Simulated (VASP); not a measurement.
# Magnetic order in a calculation of Sm

Sm in the hexagonal space group P6₃/mmc. Collinear spins, LDA+U in VASP. Red arrows stand for moments up, blue ones for moments down; the arrows' direction in space is only a way to draw them. Thin lines mark a cell that repeats in the calculation.

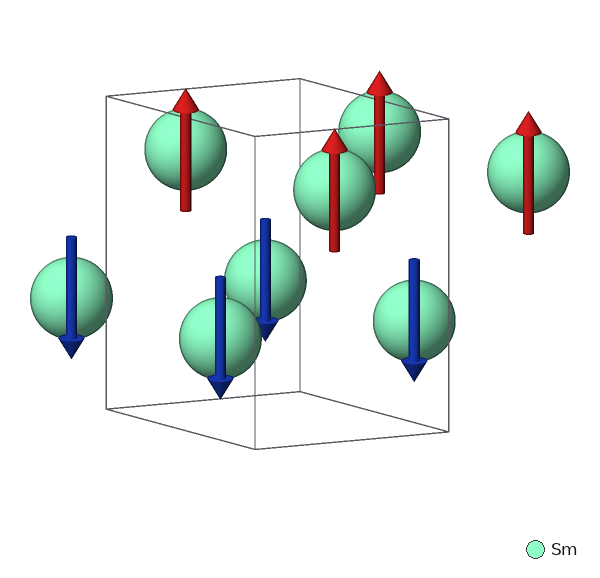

The Sm atoms carry 5.61 μB each, as VASP attributes them to the atoms. Counted once each, as many moments point up as down, so the order is antiferromagnetic; the picture shows some atoms more than once. Seen from any one Sm atom, all six Sm at 3.61 Å are antiparallel; all six Sm at 3.64 Å are parallel; all six Sm at 5.13 Å are antiparallel. Whether this order is the lowest in energy takes runs of other orders to tell.

The underlying crystal structure is not the ambient form of Sm, or its cell was measured under non-ambient conditions.

Cost of the run (VASP, SCF and DOS, LDA+U, spin-polarised, Sm, 2 atoms, k-mesh 5×5×3, cutoff 410 eV): 49 s of wall time on 2 MPI ranks of Intel Xeon Platinum 8488C (Sapphire Rapids), shared host.
